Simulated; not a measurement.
Single-point calculation of LiB4N4 (charge +1)

The run: single-point calculation of LiB4N4 (defect cell, 9 atoms in the cell, total charge +1). Method and program: DFT PBE+D3(BJ), scalar-relativistic, plane waves, PAW, PAW set soft_1, no spin polarisation.

The structure derives from a Materials Project entry. Figures and captions count atoms from 1; the log counts them from 0 in places.

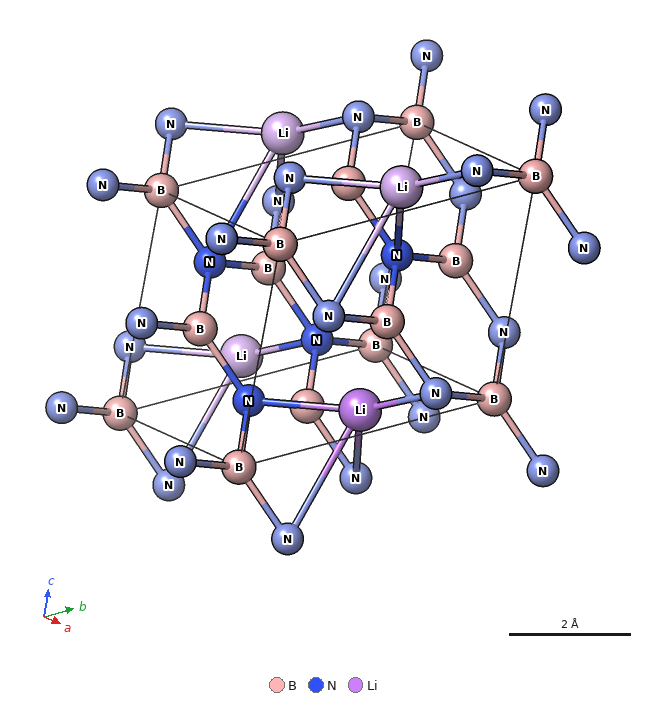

Figure 1. The structure (ball-and-stick view of the cell of the calculation, seen slightly off an axis; neighbours outside the cell are drawn fainter).

**Input file**
```yaml
crystal:
  lattice:
    - [2.5053910927, 1.4464882218, -3.2975238896]
    - [0.0, -2.8929764436, -3.2975238896]
    - [-2.5053910927, 1.4464882218, -3.2975238896]
  atoms:
    - { symbol: B, position: [0.0003046137, 0.5003046137, 0.5003046137] }
    - { symbol: B, position: [0.5003046137, 0.5003046137, 0.0003046137] }
    - { symbol: B, position: [0.5003046137, 0.0003046137, 0.5003046137] }
    - { symbol: B, position: [0.0003046137, 0.0003046137, 0.0003046137] }
    - { symbol: "N", position: [0.6672623863, 0.1672623863, 0.1672623863] }
    - { symbol: "N", position: [0.1672623863, 0.1672623863, 0.6672623863] }
    - { symbol: "N", position: [0.1672623863, 0.6672623863, 0.1672623863] }
    - { symbol: "N", position: [0.6672623863, 0.6672623863, 0.6672623863] }
    - { symbol: Li, position: [0.9172623863, 0.5005957197, 0.083929053] }
total_charge: 1
basis:
  ecutwfc: 420
kpoints:
  mp_grid: { grid: [6, 6, 6] }
hamiltonian:
  xc: pbe
  pseudopotentials: { kind: paw, paw: { folder: soft_1 } }
  dispersion: d3bj
scf:
  occupations: { method: gaussian, width: 0.05 }
output:
  forces: true
  stress: true
  eigenvalues: true
  write_density: true
  write_potential: true
  elf: true
  volumetric_format: npy
```

Launched with:
```bash
dft run input.yaml --threads 4 --pin off --max-ram 8192MiB --backend cpu --events-out ev --progress --plain --runs-dir out
```

**Output**
```
Engine: dft, x86_64-unknown-linux-gnu
Pseudopotentials: kind: paw
Pseudopotential: B, paw, valence charge 3, recommended cutoff 420 eV (normal), [file]
Pseudopotential: N, paw, valence charge 5, recommended cutoff 420 eV (normal), [file]
Pseudopotential: Li, paw, valence charge 3, recommended cutoff 420 eV (normal), [file]
Functional definition: PBE
  parameter kappa = 0.804
  parameter beta = 0.06672455060314922
  exchange = pbe_x(kappa = kappa, mu = beta*pi^2/3)
  correlation = pbe_c(beta = beta)
Crystal: 9 atoms, lattice volume = 71.702 Å³
Basis set: ecut = 420 eV, 1421 PW (Γ), exchange–correlation on 60×60×60 points (8 copies of the dense FFT grid, shifted against one another)
Bands: 26, of which v1, the nominal top of the filled ones, is band 17 counted from 1 (16 counted from 0)
Symmetry: 1 space group operations
Space group: P1 (ITA 1), of the structure as read, at distance tolerance 4.2e-5 Å
k-points: 112 of 216 (time reversal used)
Non-local potential: B, projectors of the file, l = 0: 2, l = 1: 2, l = 2: 1
Non-local potential: N, projectors of the file, l = 0: 2, l = 1: 2, l = 2: 1
Non-local potential: Li, projectors of the file, l = 0: 3, l = 1: 2, l = 2: 1
PAW form: soft (Blöchl's): semilocal exchange-correlation on the pseudo side does not see the compensation charge
PAW one-centre angular grid: B, 110 points (default); XC on 64 Gauss nodes
PAW one-centre angular grid: N, 110 points (default); XC on 64 Gauss nodes
PAW one-centre angular grid: Li, 110 points (default); XC on 96 Gauss nodes
Initial density: superposition of atomic densities (chi_scale 0.1, normalization cell, long waves kept (reshape's long-wave potential 0.01 eV rms))
Initial wavefunctions: pseudopotential atomic-orbital guess
Functional: x = pbe(κ = 0.804, μ = 0.2195149727645171), c = pbe(β = 0.06672455060314922)
SCF iter   1: F=—  HF=-2390.675601 eV  |F-HF|=—  |Δ(HF+E_count)|=         —  Δρ=1.69e-1  dr2=2.08e1  ethr=3.10e-3  ⟨swp⟩=6.1  Hψ=14996  notcnv=0  defer=12
preconditioner: auto → none  [insulator: Δε(μ)=4.899 eV  Ē_g=17.215 eV  σ=0.050 eV  W_gap=1.00  n_scr=14 (ndim 8)  ℏωp=24.8 eV  f_vac=0.000  D(μ)=0.00/eV (n_scr^D=0)  ε∞_Penn≈3.1]
SCF iter   2: F=—  HF=-2383.602271 eV  |F-HF|=—  |Δ(HF+E_count)|=    7.07e0  Δρ=5.11e-2  dr2=1.40e0  ethr=3.10e-3  ⟨swp⟩=3.5  Hψ=7426  notcnv=0  defer=460
SCF iter   3: F=—  HF=-2383.224633 eV  |F-HF|=—  |Δ(HF+E_count)|=   3.78e-1  Δρ=1.46e-2  dr2=7.47e-2  ethr=3.10e-3  ⟨swp⟩=2.9  Hψ=5302  notcnv=0  defer=461
SCF iter   4: F=—  HF=-2383.227516 eV  |F-HF|=—  |Δ(HF+E_count)|=   2.88e-3  Δρ=1.68e-3  dr2=1.03e-3  ethr=2.20e-4  ⟨swp⟩=3.0  Hψ=5499  notcnv=0  defer=458
SCF iter   5: F=—  HF=-2383.228154 eV  |F-HF|=—  |Δ(HF+E_count)|=   6.38e-4  Δρ=2.15e-4  dr2=4.14e-5  ethr=3.02e-6  ⟨swp⟩=2.2  Hψ=3904  notcnv=0  defer=458
SCF iter   6: F=—  HF=-2383.228163 eV  |F-HF|=—  |Δ(HF+E_count)|=   9.64e-6  Δρ=4.97e-5  dr2=8.74e-7  ethr=1.22e-7  ⟨swp⟩=2.0  Hψ=4004  notcnv=0  defer=458
SCF iter   7: F=-2383.228164 eV  HF=-2383.228164 eV  |F-HF|=3.43e-8  |Δ(HF+E_count)|=   1.11e-6  Δρ=1.07e-5  dr2=5.77e-8  ethr=2.94e-10  ⟨swp⟩=16.7  Hψ=25406  notcnv=0
SCF 1 converged in 7 iterations: F = -2383.228164 eV  dr2 = 5.77e-8
  greatest PAW one-centre occupation: 1.000 electrons in one spin orbital (limit 2), on the Li atom at site 8 (counted from 0), in its partial waves of l = 0
```

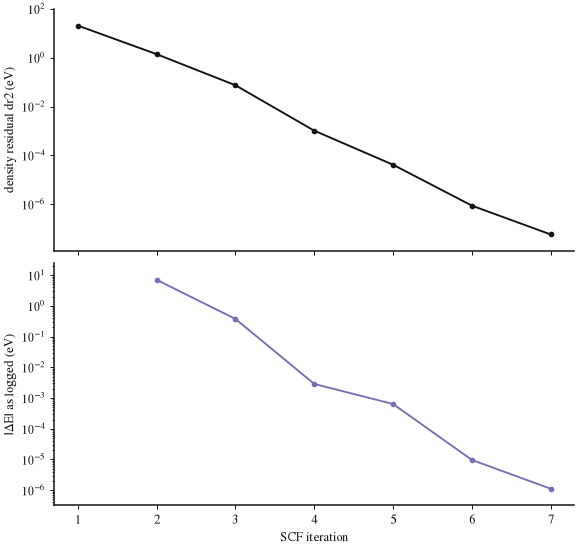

Figure 2. Convergence of the self-consistent field: density residual dr2 and size of the energy change against the SCF iteration. The residual falls at every step.

```
SCF converged after 7 iterations
Free energy (F): -2383.228164 eV
Harris-Foulkes:  -2383.228164 eV  (|F-HF|=3.43e-8)
Internal energy: -2383.228164 eV  (E = F + TS)
E sigma→0 (E₀):  -2383.228164 eV
Fermi energy:    7.229860 eV
--- Per-component energies (eV) ---
  E_band       = -124.873697
  E_kinetic    = 734.926751
  E_local      = -1325.103364  (includes V_loc(G=0)·N_el)
  E_nonlocal   = 152.321894
  E_hartree    = 441.257012
  E_xc         = -370.600864
  E_vxc        = -457.312476  (∫ρ·V_xc dr)
  E_paw        = -851.822687  (= ΣΔE_a)
  E_vpaw       = -112.223750  (= ΣTr[D̂ρ^β])
  E_aug_tail   = 0.003909  (compensation charges beyond the density's cutoff)
  E_ewald      = -1162.662303
  E_disp       = -1.548513  (pairwise vdW)
  E_smearing   = -0.000000  (= −TS)
  E_closure    = -0.000000  (closes the sum)
  E_deformation_potential = 15.975603  (in the stress; not in F)
  Σ components = -2383.228164   (vs F -2383.228164, Δ=0.00e0)
--- Forces (eV/Å), atoms counted from 1 ---
  atom   1  B     -0.59437440     0.82951080    -1.56421263
  atom   2  B     -0.34024589    -0.50938711     1.69834863
  atom   3  B     -0.38830648    -0.08139767    -0.32593585
  atom   4  B      0.55026200    -0.22059160     0.06255504
  atom   5  N      0.11385369    -0.06493869    -0.17765938
  atom   6  N     -0.25545275    -0.19868426    -0.17599149
  atom   7  N      0.37223798     0.05826836    -1.44056530
  atom   8  N      0.03340902     0.36353027    -0.24226866
  atom   9  Li     0.50864147    -0.17631707     2.16570146
  max |Σ_I F_I| component: 2.82e-5 eV/Å
--- Stress (GPa, compression-positive) ---
       18.010865       0.188193      -3.209141
        0.188202      18.406478      -1.168741
       -3.209157      -1.168737      30.195206
  P = ⅓ Tr σ = 22.2042 GPa (222.042 kbar)
--- Band table (eV; the first three rows and the last of 112) ---
  k-point 0: bands = ["-38.2916", "-12.0975", "-9.1603", "-8.8671", "-8.6978", "-3.2718", "-3.1342", "-3.0202", "1.2262", "1.4623", "1.5061", "1.5972", "4.0088", "4.2710", "4.3741", "4.3866", "4.4480", "8.9510", "9.4194", "10.1752", "11.1691", "15.2318", "15.3033", "15.4354", "17.3206", "17.3773"]
  k-point 1: bands = ["-38.2915", "-11.9584", "-9.3204", "-9.0855", "-8.7428", "-3.0023", "-2.8135", "-2.5865", "1.1088", "1.2018", "1.3225", "1.6677", "3.6200", "3.8590", "4.0785", "4.1409", "4.3038", "9.3919", "9.8829", "10.7796", "11.5160", "15.2808", "15.8436", "15.9261", "17.2772", "17.8968"]
  k-point 2: bands = ["-38.2915", "-11.5506", "-10.0714", "-9.1718", "-8.7942", "-2.4351", "-2.2399", "-1.1869", "0.2780", "0.3840", "1.5669", "2.0758", "2.3587", "3.0351", "3.4738", "3.8373", "4.0557", "10.2860", "10.7945", "12.2067", "12.4310", "14.9110", "16.4129", "17.1153", "17.3018", "17.5542"]
  k-point 111: bands = ["-38.2912", "-11.9132", "-9.0902", "-8.9670", "-8.7804", "-3.4231", "-3.2862", "-3.2088", "-0.4872", "1.5276", "1.5798", "1.6717", "4.3266", "4.3406", "4.4619", "4.9143", "5.1209", "10.2404", "10.6240", "11.0154", "14.8826", "15.1516", "15.6884", "15.8865", "16.6239", "17.2580"]
```

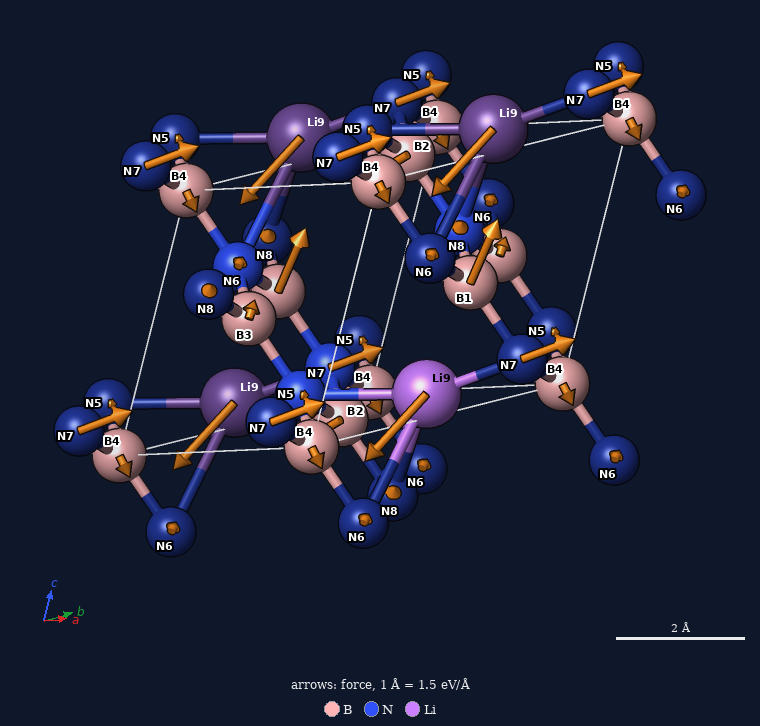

Figure 3. Forces on the atoms as orange arrows (ball-and-stick view of the cell of the calculation, seen at an oblique angle; neighbours outside the cell are drawn fainter; atoms are numbered from 1 in the order of the input). The largest act on Li9 (2.23 eV/Å); B1 (1.87 eV/Å); B2 (1.81 eV/Å); N7 (1.49 eV/Å). The geometry is not a stationary point of this energy.

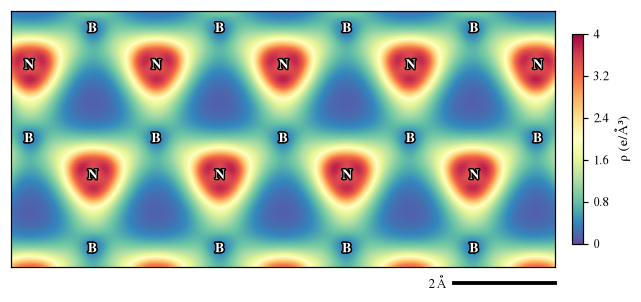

Figure 4. Valence pseudo-density on the (111) plane of the calculation cell. The section cuts through B and N sites. B–N (1.45 Å): ρ is about 1.8 e/Å³ halfway. Away from the nuclei the density in this plane falls to 0.13 e/Å³ at its lowest. In a PAW calculation such maps are meaningful between the atoms, not at the nuclei.

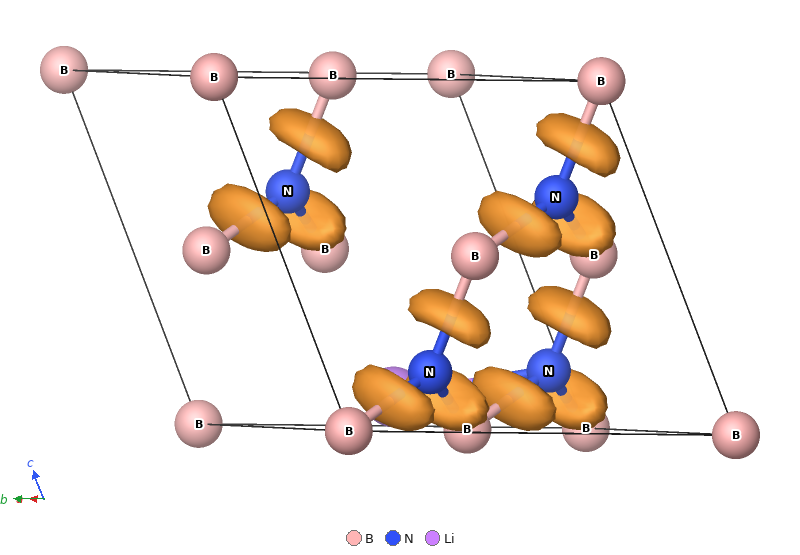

Figure 5. Isosurface of the ELF at 0.85 (orange), seen at an oblique angle. Only the valence region is drawn (cores and ρ < 0.01 e/Å³ removed). Sticks mark near contacts. The outline is the calculation cell. Li–N (1.70 Å): the ELF is about 0.65 at the midpoint.

**Results in brief**

| quantity | value |
| --- | --- |
| outcome | converged |
| electrons treated | 34 |
| free energy | −2383.2282 eV |
| Fermi energy | 7.230 eV |
| gap on the k-point mesh | 3.44 eV |
| pressure | 22.20 GPa |
| largest force (length of the vector) | 2.232 eV/Å |
| hardware | 4 threads of AMD EPYC (Zen 5), 32 GiB of memory available, shared host |
| wall time | 2.2 s (CPU time 8.1 s) |
| peak memory | 0.53 GiB |
